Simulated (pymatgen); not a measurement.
# SiO₂: X-ray and neutron lines compared

SiO₂, orthorhombic, space group Pcca (No. 54), a = 7.627 Å, b = 4.224 Å and c = 8.497 Å (computed by DFT). Both patterns were computed from this one structure by kinematic theory, for Cu Kα radiation (1.5418 Å) and neutrons of 1.909 Å (nuclear scattering alone). The axis Q = 4π sin θ/λ doesn’t depend on the wavelength, so lines of the same planes stand at the same place.

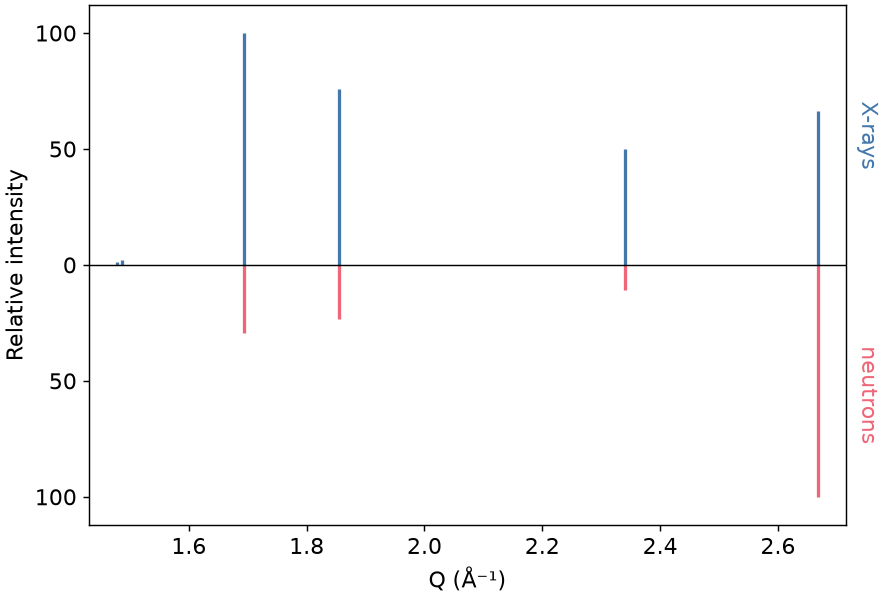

In the range that both cover, (102) (d = 3.712 Å) is the strongest line with X-rays and (212) (d = 2.356 Å) with neutrons. (212) goes from 66 % with X-rays to 100 % with neutrons. (102) goes from 100 % with X-rays to 29 % with neutrons. X-rays scatter from electrons, so Si with 14 of them outweighs O with 8, and the atoms' scattering falls off towards high Q. Neutrons scatter from nuclei, without such a fall-off, and with scattering lengths that have nothing to do with the number of electrons: 4.1 fm for Si and 5.8 fm for O. Both patterns are scaled to their strongest line in the range shown; lines under about 2 % are missing. This is not the usual form of SiO₂, which has the space group P3₁21.

Measured cost of the runs behind these results (pymatgen, SiO2), all on 1 thread of Arm Neoverse N1, shared host:

| run | wall time |
| --- | --- |
| X-ray powder pattern | 2.7 s |
| neutron powder pattern | 2.6 s |
